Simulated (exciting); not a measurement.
System: Li.

The calculation's input:

```
<input>
  <title>Li</title>
  <structure speciespath="./" tshift="false">
    <crystal scale="1">
      <basevect>0.000000000000 4.161176926426 4.161176926426</basevect>
      <basevect>4.161176926426 0.000000000000 4.161176926426</basevect>
      <basevect>4.161176926426 4.161176926426 0.000000000000</basevect>
    </crystal>
    <species speciesfile="Li.xml" rmt="1.7">
      <atom coord="0.000000000000 0.000000000000 0.000000000000"/>
    </species>
  </structure>
  <groundstate do="fromscratch" ngridk="10 10 10" rgkmax="7" gmaxvr="14" lmaxapw="10" lmaxmat="10" lmaxvr="8" xctype="GGA_PBE" stype="Gaussian" swidth="0.00367493" nempty="8" ValenceRelativity="zora" epsengy="1e-05" epspot="1e-05" maxscl="60" tforce="true" outputlevel="normal"/>
  <properties>
    <chargedensityplot>
      <plot3d>
        <box grid="16 16 16">
          <origin coord="0 0 0"/>
          <point coord="1 0 0"/>
          <point coord="0 1 0"/>
          <point coord="0 0 1"/>
        </box>
      </plot3d>
    </chargedensityplot>
    <elfplot>
      <plot3d>
        <box grid="16 16 16">
          <origin coord="0 0 0"/>
          <point coord="1 0 0"/>
          <point coord="0 1 0"/>
          <point coord="0 0 1"/>
        </box>
      </plot3d>
    </elfplot>
    <exccplot>
      <plot3d>
        <box grid="16 16 16">
          <origin coord="0 0 0"/>
          <point coord="1 0 0"/>
          <point coord="0 1 0"/>
          <point coord="0 0 1"/>
        </box>
      </plot3d>
    </exccplot>
  </properties>
</input>
```

Command:

```sh
OMP_NUM_THREADS=1 exciting_smp
```

Below, planes, directions and counts refer to the conventional cell (a = 4.40 Å, b = 4.40 Å, c = 4.40 Å, α = 90.00°, β = 90.00°, γ = 90.00°).

Space group Fm-3m.

Method: Kohn-Sham DFT of a periodic cell, PBE, all-electron LAPW+lo, shipped species files (exciting).

**What will maps of the electron density and electron localisation function show?**

Li–Li (3.11 Å): ρ at the midpoint is about 0.05 e/Å³; the ELF reaches about 0.55 near the midpoint.

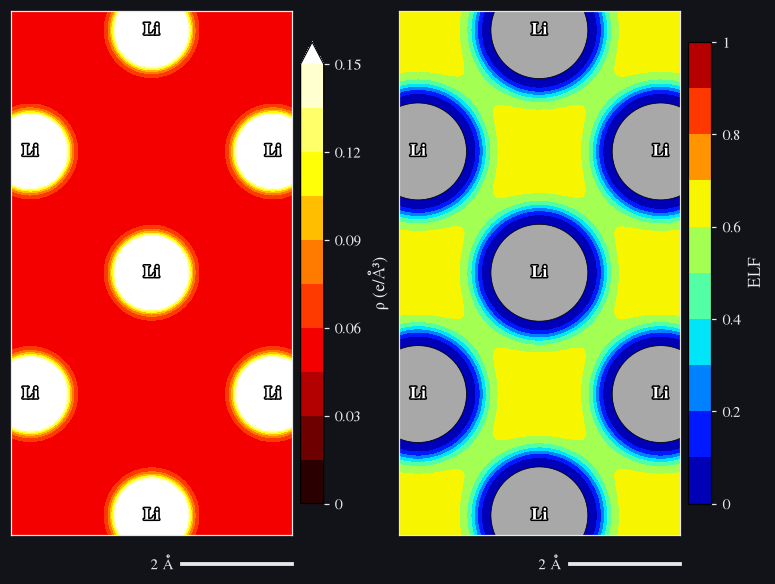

Computed electron density and electron localisation function on the (100) plane of the conventional cell, in this order. Grey discs cover the atomic cores in the ELF map. 

The calculation treats all electrons.

Timing: the PBE single point behind this took 16 s on one thread of Arm Neoverse V2. The host was shared with other jobs.
